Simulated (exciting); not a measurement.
# X-ray absorption near the Sn L₃ edge of SnS from the Bethe–Salpeter equation

SnS, cubic, space group Fm3̄m (No. 225); a = 5.800 Å. The absorbing Sn atom has six S at 2.90 Å as nearest neighbours. The Sn L₃ edge comes from the Bethe–Salpeter equation on LDA bands in exciting, an all-electron program, with 19 empty bands on 4 × 4 × 4 k-points and a Lorentzian half width of 1.38 eV. The legend names which part of the interaction between the excited electron and the core hole is kept.

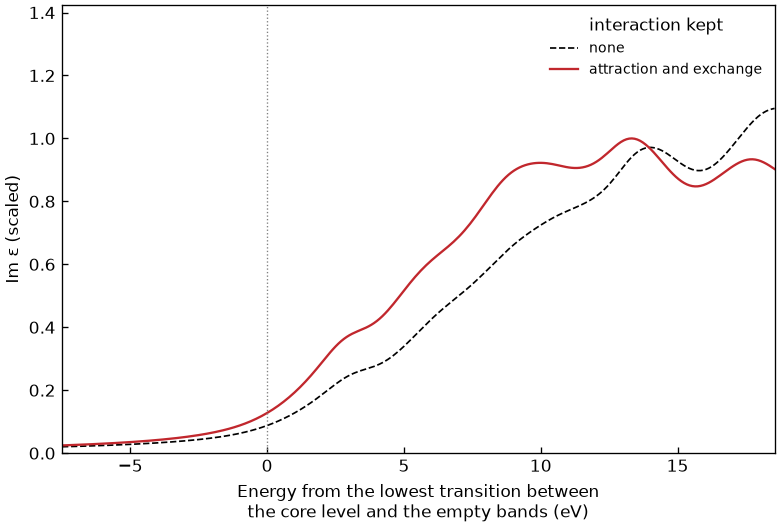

In the range drawn the curve without any interaction is highest at the end of the range, the one with the full interaction at 13.3 and 17.7 eV. The first bright line lies 1.5 eV above the plot's zero. On 64 k-points such energies aren't converged. Leaving out the exchange part of the interaction changes the curve by at most 1 % of its height. Small wiggles at higher energy come partly from the coarse mesh.

Values given without a source come from calculations.

Wall times in the study that this comes from, which may hold more runs than are used here (exciting, LDA, LAPW, SnS, 2 atoms, k-mesh 4×4×4), on shared hosts:

| run | empty bands | hardware | runs | wall time |
| --- | --- | --- | --- | --- |
| SCF | – | 2 MPI ranks of Intel Xeon at 2.50GHz (Skylake/Cascade Lake) | 2 | 26 to 28 s each |
| core-level BSE | 19 | 2 MPI ranks of Intel Xeon at 2.50GHz (Skylake/Cascade Lake) | 1 | 34 min |
| independent-particle core spectrum, from stored matrix elements | 19 | 2 threads of Intel Xeon at 2.50GHz (Skylake/Cascade Lake) | 1 | 3 s |
| core-level BSE without exchange, from stored matrix elements | 19 | 2 threads of Intel Xeon at 2.50GHz (Skylake/Cascade Lake) | 1 | 3.4 min |

Each time is that of one step. Some steps read the files of earlier runs, which need not all be listed here.
